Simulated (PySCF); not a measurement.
# Ways to converge the SCF of HgCl

Aim: find out which solver settings change the answer for HgCl.

Method: method and basis as typed in the scripts; program: PySCF 2.14.0.

4 further runs of the same task are left out: 2 for a known fault of the program, 2 that didn't finish.

## (1) The system as given

HgCl: 2 atoms, charge 0, spin multiplicity 2.

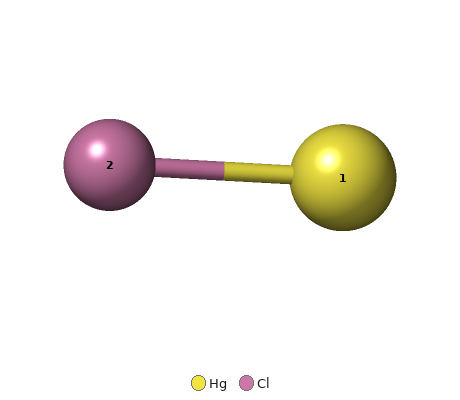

The starting geometry (mercury yellow, chlorine pink); atoms are numbered from 1 in the order of the file.

## (2) The run that the others are compared with

File input.py:

```python
from pyscf import gto, scf

mol = gto.M(
    atom='Hg 0 0 0; Cl 0 0 2.508',
    basis='sbkjc',
    ecp={'Hg': 'sbkjc', 'Cl': 'sbkjc'},
    charge=0,
    spin=1,
    verbose=4,
)
mf = scf.ROHF(mol)
mf.kernel()
mf.dip_moment()
print('orbital energies (hartree):', mf.mo_energy[..., max(0, mol.nelec[1]-3):mol.nelec[0]+3].round(4))
```

Launch:

```sh
> OMP_NUM_THREADS=1 python input.py
```

Its log is not repeated here.

Base result: E(SCF) = -167.515696 Eh, 13 cycles, μ = 5.10 D.

The bond length is a typed value, not an optimised one.

## (3) Initial guess 1e

Variant 1 changes initial guess: minao → 1e.

input.py: that of step 2 with these lines changed.

```diff
@@ -11,2 +11,3 @@
 mf = scf.ROHF(mol)
+mf.init_guess = '1e'
 mf.kernel()
```

Launch:

```sh
> OMP_NUM_THREADS=1 python input.py
```

Standard output (excerpt; [...] marks lines left out):

```text
[lines on the frontier levels of each cycle are left out]
PySCF version 2.14.0

[INPUT] verbose = 4
[INPUT] num. atoms = 2
[INPUT] num. electrons = 27
[INPUT] charge = 0
[INPUT] spin (= nelec alpha-beta = 2S) = 1
[INPUT] symmetry False subgroup None
[INPUT] Mole.unit = angstrom
[INPUT] Symbol           X                Y                Z      unit          X                Y                Z       unit  Magmom
[INPUT]  1 Hg     0.000000000000   0.000000000000   0.000000000000 AA    0.000000000000   0.000000000000   0.000000000000 Bohr   0.0
[INPUT]  2 Cl     0.000000000000   0.000000000000   2.508000000000 AA    0.000000000000   0.000000000000   4.739433120409 Bohr   0.0

nuclear repulsion = 29.539397738756
number of shells = 15
number of NR pGTOs = 73
number of NR cGTOs = 39
basis = sbkjc
ecp = {'Hg': 'sbkjc', 'Cl': 'sbkjc'}

******** <class 'pyscf.scf.rohf.ROHF'> ********
method = ROHF
initial guess = 1e
damping factor = 0
level_shift factor = 0
DIIS = <class 'pyscf.scf.diis.CDIIS'>
diis_start_cycle = 1
diis_space = 8
diis_damp = 0
SCF conv_tol = 1e-09
SCF conv_tol_grad = None
SCF max_cycles = 50
direct_scf = True
direct_scf_tol = 1e-13
num. doubly occ = 13  num. singly occ = 1
Set gradient conv threshold to 3.16228e-05
Initial guess from hcore.
init E= -117.427842401329

cycle= 1 E= -91.1522269853396  delta_E= 26.3  |g|=   11  |ddm|= 26.7

cycle= 2 E= -129.550404242293  delta_E= -38.4  |g|= 15.5  |ddm|= 18.7

cycle= 3 E= -150.540594043929  delta_E=  -21  |g|= 8.04  |ddm|= 10.7

cycle= 4 E= -165.89208108513  delta_E= -15.4  |g|= 1.91  |ddm|=  8.5
cycle= 5 E= -160.008882639672  delta_E= 5.88  |g|=  2.5  |ddm|= 6.58

cycle= 6 E= -166.720653425  delta_E= -6.71  |g|= 0.503  |ddm|= 6.72
cycle= 7 E= -167.503639410212  delta_E= -0.783  |g|= 0.107  |ddm|= 5.69
cycle= 8 E= -167.514238831595  delta_E= -0.0106  |g|= 0.0403  |ddm|= 0.279
cycle= 9 E= -167.515520976791  delta_E= -0.00128  |g|= 0.0152  |ddm|= 0.145
cycle= 10 E= -167.515675154143  delta_E= -0.000154  |g|= 0.00562  |ddm|= 0.0497
cycle= 11 E= -167.515695031392  delta_E= -1.99e-05  |g|= 0.00113  |ddm|= 0.00849
cycle= 12 E= -167.515696245853  delta_E= -1.21e-06  |g|= 0.000246  |ddm|= 0.00284
cycle= 13 E= -167.515696295409  delta_E= -4.96e-08  |g|= 5.3e-05  |ddm|= 0.000574
cycle= 14 E= -167.515696298633  delta_E= -3.22e-09  |g|= 1.07e-05  |ddm|= 0.000157
cycle= 15 E= -167.515696298792  delta_E= -1.59e-10  |g|= 2.52e-06  |ddm|= 2.71e-05
Extra cycle  E= -167.515696298801  delta_E= -8.84e-12  |g|= 1.14e-06  |ddm|= 5.2e-06
converged SCF energy = -167.515696298801
Dipole moment(X, Y, Z, Debye):  0.00000, -0.00000, -5.09808
orbital energies (hartree): [-0.4466 -0.4098 -0.4098 -0.1934  0.0438  0.0438  0.1013]
```

Run time: 0.96 s. Hardware: 1 thread of Arm Neoverse V1, shared host.

Outcome: E(SCF) = -167.515696 Eh (no change), 15 cycles, μ = 5.10 D.

## (4) Convergence threshold 1e-13 hartree

Variant 2 changes convergence threshold: default → 1e-13 hartree.

input.py: that of step 2 with these lines changed.

```diff
@@ -11,2 +11,3 @@
 mf = scf.ROHF(mol)
+mf.conv_tol = 1e-13
 mf.kernel()
```

Launch:

```sh
> OMP_NUM_THREADS=1 python input.py
```

Standard output (excerpt; [...] marks lines left out):

```text
[lines on the frontier levels of each cycle are left out]
[... 22 set-up lines left out, the same as in an earlier log ...]
initial guess = minao
[... 6 set-up lines left out, the same as in an earlier log ...]
SCF conv_tol = 1e-13
[... 5 set-up lines left out, the same as in an earlier log ...]
Set gradient conv threshold to 3.16228e-07
init E= -167.430509930389
cycle= 1 E= -156.044204210273  delta_E= 11.4  |g|= 5.99  |ddm|=  5.6
cycle= 2 E= -156.001371325185  delta_E= 0.0428  |g|= 6.24  |ddm|= 7.34

cycle= 3 E= -166.152741899756  delta_E= -10.2  |g|=  1.5  |ddm|= 6.06
cycle= 4 E= -165.492488250369  delta_E= 0.66  |g|= 2.07  |ddm|=  3.8
cycle= 5 E= -167.470405306327  delta_E= -1.98  |g|= 0.386  |ddm|=  1.6
cycle= 6 E= -167.51254391848  delta_E= -0.0421  |g|= 0.068  |ddm|= 0.268
cycle= 7 E= -167.515553005385  delta_E= -0.00301  |g|= 0.0111  |ddm|= 0.0883
cycle= 8 E= -167.515674616839  delta_E= -0.000122  |g|= 0.00399  |ddm|= 0.0274
cycle= 9 E= -167.51569467488  delta_E= -2.01e-05  |g|= 0.000906  |ddm|= 0.015
cycle= 10 E= -167.515696177253  delta_E= -1.5e-06  |g|= 0.000221  |ddm|= 0.0032
cycle= 11 E= -167.515696296729  delta_E= -1.19e-07  |g|= 4.15e-05  |ddm|= 0.00105
cycle= 12 E= -167.515696298746  delta_E= -2.02e-09  |g|= 6.69e-06  |ddm|= 0.000131
cycle= 13 E= -167.515696298802  delta_E= -5.51e-11  |g|= 1.51e-06  |ddm|= 1.97e-05
cycle= 14 E= -167.515696298804  delta_E= -2.25e-12  |g|= 3.11e-07  |ddm|= 3.94e-06
cycle= 15 E= -167.515696298804  delta_E= -2.56e-13  |g|= 7.46e-08  |ddm|= 1.04e-06
cycle= 16 E= -167.515696298804  delta_E= 2.27e-13  |g|= 1.48e-08  |ddm|= 2.95e-07
cycle= 17 E= -167.515696298804  delta_E= 1.42e-13  |g|= 1.09e-08  |ddm|= 3.08e-08
cycle= 18 E= -167.515696298804  delta_E= -5.68e-14  |g|= 8.5e-09  |ddm|= 1.13e-08
Extra cycle  E= -167.515696298804  delta_E= -2.56e-13  |g|= 4.36e-09  |ddm|= 1.42e-08
converged SCF energy = -167.515696298804
Dipole moment(X, Y, Z, Debye): -0.00000,  0.00000, -5.09806
orbital energies (hartree): [-0.4466 -0.4098 -0.4098 -0.1934  0.0438  0.0438  0.1013]
```

It took 0.98 s on 1 thread of Arm Neoverse V1, shared host.

This run: E(SCF) = -167.515696 Eh (no change), 18 cycles, μ = 5.10 D.

## (5) Initial guess mod_huckel

Variant 3 changes initial guess: minao → mod_huckel.

input.py: that of step 2 with these lines changed.

```diff
@@ -11,2 +11,3 @@
 mf = scf.ROHF(mol)
+mf.init_guess = 'mod_huckel'
 mf.kernel()
```

Launch:

```sh
> OMP_NUM_THREADS=1 python input.py
```

Standard output:

```text
[... 22 set-up lines left out, the same as in an earlier log ...]
initial guess = mod_huckel
[... 13 set-up lines left out, the same as in an earlier log ...]
Initial guess from on-the-fly Huckel, doi:10.1021/acs.jctc.8b01089,
employing the updated GWH rule from doi:10.1021/ja00480a005.
Initial guess from on-the-fly Huckel, doi:10.1021/acs.jctc.8b01089,
employing the updated GWH rule from doi:10.1021/ja00480a005.
Spherically averaged atomic HF for {'Cl', 'Hg'}
[... 1 set-up line left out, the same as in an earlier log ...]
******** <class 'pyscf.scf.atom_hf.AtomSphAverageRHF'> ********
method = AtomSphAverageRHF
[... 12 set-up lines left out, the same as in an earlier log ...]
atom = Hg
[... 1 set-up line left out, the same as in an earlier log ...]
Initial guess from minao.
init E= -153.490400020203
cycle= 1 E= -151.011255868548  delta_E= 2.48  |g|=    0  |ddm|= 4.88
cycle= 2 E= -152.358686181619  delta_E= -1.35  |g|=    0  |ddm|= 4.56
cycle= 3 E= -152.842254719529  delta_E= -0.484  |g|=    0  |ddm|= 1.64
cycle= 4 E= -152.844838827387  delta_E= -0.00258  |g|=    0  |ddm|= 0.177
cycle= 5 E= -152.844881483322  delta_E= -4.27e-05  |g|=    0  |ddm|= 0.0196
cycle= 6 E= -152.844884285402  delta_E= -2.8e-06  |g|=    0  |ddm|= 0.0111
cycle= 7 E= -152.844884300542  delta_E= -1.51e-08  |g|=    0  |ddm|= 0.000839
cycle= 8 E= -152.844884300563  delta_E= -2.14e-11  |g|=    0  |ddm|= 2.68e-05
Extra cycle  E= -152.844884300563  delta_E= 8.53e-14  |g|=    0  |ddm|= 1.51e-07
Atomic HF for atom  Hg  converged. SCF energy = -152.844884300563

******** <class 'pyscf.scf.atom_hf.AtomSphAverageRHF'> ********
method = AtomSphAverageRHF
initial guess = minao
damping factor = 0
level_shift factor = 0
DIIS = <class 'pyscf.scf.diis.CDIIS'>
diis_start_cycle = 1
diis_space = 8
diis_damp = 0
SCF conv_tol = 1e-09
SCF conv_tol_grad = None
SCF max_cycles = 50
direct_scf = True
direct_scf_tol = 1e-13
atom = Cl
Set gradient conv threshold to 3.16228e-05
Initial guess from minao.
init E= -13.9134257031983
cycle= 1 E= -14.4472419785179  delta_E= -0.534  |g|=    0  |ddm|= 2.19
cycle= 2 E= -14.454319298084  delta_E= -0.00708  |g|=    0  |ddm|= 0.23
cycle= 3 E= -14.4544877627583  delta_E= -0.000168  |g|=    0  |ddm|= 0.0297
cycle= 4 E= -14.4544880632538  delta_E= -3e-07  |g|=    0  |ddm|= 0.00124
cycle= 5 E= -14.4544880632863  delta_E= -3.24e-11  |g|=    0  |ddm|= 8.44e-06
Extra cycle  E= -14.4544880632938  delta_E= -7.57e-12  |g|=    0  |ddm|= 7.59e-06
Atomic HF for atom  Cl  converged. SCF energy = -14.4544880632938

init E= -167.432006983077
  HOMO = -0.203056409849219  LUMO = 0.0229056766286002  gap/eV = 6.14874
cycle= 1 E= -167.49212015291  delta_E= -0.0601  |g|= 0.22  |ddm|= 0.753
  HOMO = -0.193683756236265  LUMO = 0.0540145147858309  gap/eV = 6.74021
cycle= 2 E= -167.506446690798  delta_E= -0.0143  |g|= 0.157  |ddm|= 0.394
  HOMO = -0.197081756403502  LUMO = 0.0456150870889281  gap/eV = 6.60412
cycle= 3 E= -167.513950670154  delta_E= -0.0075  |g|= 0.0227  |ddm|= 0.144
  HOMO = -0.19338332316772  LUMO = 0.0449468854557276  gap/eV = 6.48530
cycle= 4 E= -167.514997598828  delta_E= -0.00105  |g|= 0.0138  |ddm|= 0.0591
  HOMO = -0.192266678809307  LUMO = 0.0440028351663318  gap/eV = 6.42922
cycle= 5 E= -167.515670269632  delta_E= -0.000673  |g|= 0.00398  |ddm|= 0.0815
  HOMO = -0.193882129879594  LUMO = 0.0439332365638309  gap/eV = 6.47129
cycle= 6 E= -167.515689375704  delta_E= -1.91e-05  |g|= 0.00146  |ddm|= 0.00996
  HOMO = -0.193305819028997  LUMO = 0.043809503579022  gap/eV = 6.45224
cycle= 7 E= -167.515696195344  delta_E= -6.82e-06  |g|= 0.000319  |ddm|= 0.00884
  HOMO = -0.193396949783319  LUMO = 0.0437705084599771  gap/eV = 6.45366
cycle= 8 E= -167.515696283714  delta_E= -8.84e-08  |g|= 6.71e-05  |ddm|= 0.000643
  HOMO = -0.193385923727316  LUMO = 0.043767724956503  gap/eV = 6.45328
cycle= 9 E= -167.515696298627  delta_E= -1.49e-08  |g|= 1.15e-05  |ddm|= 0.000399
  HOMO = -0.19338694922418  LUMO = 0.0437671542793843  gap/eV = 6.45329
cycle= 10 E= -167.515696298785  delta_E= -1.59e-10  |g|= 2.57e-06  |ddm|= 3.36e-05
  HOMO = -0.193386466909352  LUMO = 0.0437670512078786  gap/eV = 6.45328
Extra cycle  E= -167.515696298799  delta_E= -1.4e-11  |g|= 1.12e-06  |ddm|= 7.17e-06
converged SCF energy = -167.515696298799
Dipole moment(X, Y, Z, Debye): -0.00000,  0.00000, -5.09805
orbital energies (hartree): [-0.4466 -0.4098 -0.4098 -0.1934  0.0438  0.0438  0.1013]
```

Run time: 0.91 s. Hardware: 1 thread of Arm Neoverse V1, shared host.

Result: E(SCF) = -167.515696 Eh (no change), 10 cycles, μ = 5.10 D.

## (6) DIIS space 12

Variant 4 changes DIIS space: default → 12.

input.py: that of step 2 with these lines changed.

```diff
@@ -11,2 +11,3 @@
 mf = scf.ROHF(mol)
+mf.diis_space = 12
 mf.kernel()
```

Launch:

```sh
> OMP_NUM_THREADS=1 python input.py
```

Standard output (excerpt; [...] marks lines left out):

```text
[lines on the frontier levels of each cycle are left out]
[... 27 set-up lines left out, the same as in an earlier log ...]
diis_space = 12
[... 8 set-up lines left out, the same as in an earlier log ...]
init E= -167.430509930389
cycle= 1 E= -156.044204210273  delta_E= 11.4  |g|= 5.99  |ddm|=  5.6
cycle= 2 E= -156.001371325185  delta_E= 0.0428  |g|= 6.24  |ddm|= 7.34

cycle= 3 E= -166.152741899756  delta_E= -10.2  |g|=  1.5  |ddm|= 6.06
cycle= 4 E= -165.492488250369  delta_E= 0.66  |g|= 2.07  |ddm|=  3.8
cycle= 5 E= -167.470405306327  delta_E= -1.98  |g|= 0.386  |ddm|=  1.6
cycle= 6 E= -167.51254391848  delta_E= -0.0421  |g|= 0.068  |ddm|= 0.268
cycle= 7 E= -167.515553005385  delta_E= -0.00301  |g|= 0.0111  |ddm|= 0.0883
cycle= 8 E= -167.515674616839  delta_E= -0.000122  |g|= 0.00399  |ddm|= 0.0274
cycle= 9 E= -167.51569467488  delta_E= -2.01e-05  |g|= 0.000906  |ddm|= 0.015
cycle= 10 E= -167.515696178645  delta_E= -1.5e-06  |g|= 0.000207  |ddm|= 0.00321
cycle= 11 E= -167.515696296656  delta_E= -1.18e-07  |g|= 4.09e-05  |ddm|= 0.00104
cycle= 12 E= -167.515696298734  delta_E= -2.08e-09  |g|= 9.01e-06  |ddm|= 0.000131
cycle= 13 E= -167.515696298802  delta_E= -6.74e-11  |g|= 1.2e-06  |ddm|= 2.13e-05
Extra cycle  E= -167.515696298803  delta_E= -1.45e-12  |g|= 6.64e-07  |ddm|= 3.29e-06
converged SCF energy = -167.515696298803
Dipole moment(X, Y, Z, Debye): -0.00000, -0.00000, -5.09806
orbital energies (hartree): [-0.4466 -0.4098 -0.4098 -0.1934  0.0438  0.0438  0.1013]
```

Wall time 0.93 s (1 thread of Arm Neoverse V1, shared host).

Outcome: E(SCF) = -167.515696 Eh (no change), 13 cycles, μ = 5.10 D.

## (7) Convergence threshold 1e-07 hartree

Variant 5 changes convergence threshold: default → 1e-07 hartree.

input.py: that of step 2 with these lines changed.

```diff
@@ -11,2 +11,3 @@
 mf = scf.ROHF(mol)
+mf.conv_tol = 1e-07
 mf.kernel()
```

Launch:

```sh
> OMP_NUM_THREADS=1 python input.py
```

Standard output (excerpt; [...] marks lines left out):

```text
[lines on the frontier levels of each cycle are left out]
[... 29 set-up lines left out, the same as in an earlier log ...]
SCF conv_tol = 1e-07
[... 5 set-up lines left out, the same as in an earlier log ...]
Set gradient conv threshold to 0.000316228
init E= -167.430509930389
cycle= 1 E= -156.044204210273  delta_E= 11.4  |g|= 5.99  |ddm|=  5.6
cycle= 2 E= -156.001371325185  delta_E= 0.0428  |g|= 6.24  |ddm|= 7.34

cycle= 3 E= -166.152741899756  delta_E= -10.2  |g|=  1.5  |ddm|= 6.06
cycle= 4 E= -165.492488250369  delta_E= 0.66  |g|= 2.07  |ddm|=  3.8
cycle= 5 E= -167.470405306327  delta_E= -1.98  |g|= 0.386  |ddm|=  1.6
cycle= 6 E= -167.51254391848  delta_E= -0.0421  |g|= 0.068  |ddm|= 0.268
cycle= 7 E= -167.515553005385  delta_E= -0.00301  |g|= 0.0111  |ddm|= 0.0883
cycle= 8 E= -167.515674616839  delta_E= -0.000122  |g|= 0.00399  |ddm|= 0.0274
cycle= 9 E= -167.51569467488  delta_E= -2.01e-05  |g|= 0.000906  |ddm|= 0.015
cycle= 10 E= -167.515696177253  delta_E= -1.5e-06  |g|= 0.000221  |ddm|= 0.0032
cycle= 11 E= -167.515696296729  delta_E= -1.19e-07  |g|= 4.15e-05  |ddm|= 0.00105
cycle= 12 E= -167.515696298746  delta_E= -2.02e-09  |g|= 6.69e-06  |ddm|= 0.000131
Extra cycle  E= -167.515696298792  delta_E= -4.55e-11  |g|= 2.85e-06  |ddm|= 1.3e-05
converged SCF energy = -167.515696298792
Dipole moment(X, Y, Z, Debye):  0.00000, -0.00000, -5.09805
orbital energies (hartree): [-0.4466 -0.4098 -0.4098 -0.1934  0.0438  0.0438  0.1013]
```

It took 0.9 s on 1 thread of Arm Neoverse V1, shared host.

Result: E(SCF) = -167.515696 Eh (no change), 12 cycles, μ = 5.10 D.

## (8) All runs together

| run | E(SCF) (hartree) | from base (eV) | cycles | SCF dipole (D) |
| --- | --- | --- | --- | --- |
| base | -167.515696 | 0 | 13 | 5.10 |
| initial guess 1e | -167.515696 | 0.0000 | 15 | 5.10 |
| convergence threshold 1e-13 hartree | -167.515696 | 0.0000 | 18 | 5.10 |
| initial guess mod_huckel | -167.515696 | 0.0000 | 10 | 5.10 |
| DIIS space 12 | -167.515696 | 0.0000 | 13 | 5.10 |
| convergence threshold 1e-07 hartree | -167.515696 | 0.0000 | 12 | 5.10 |

Wall time on 1 thread of Arm Neoverse V1, shared host, start-up included: base 1 s; initial guess 1e 0.96 s; convergence threshold 1e-13 hartree 0.98 s; initial guess mod_huckel 0.91 s; DIIS space 12 0.93 s; convergence threshold 1e-07 hartree 0.9 s.

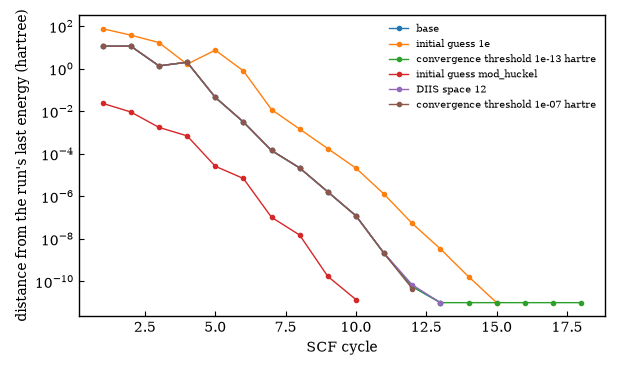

How each run approaches its own final energy.

What this shows: The SCF energy stays the same, to the digits that matter, with initial guess 1e or convergence threshold 1e-13 hartree or initial guess mod_huckel or DIIS space 12 or convergence threshold 1e-07 hartree. The base needs 13 cycles and the run with initial guess mod_huckel needs 10.
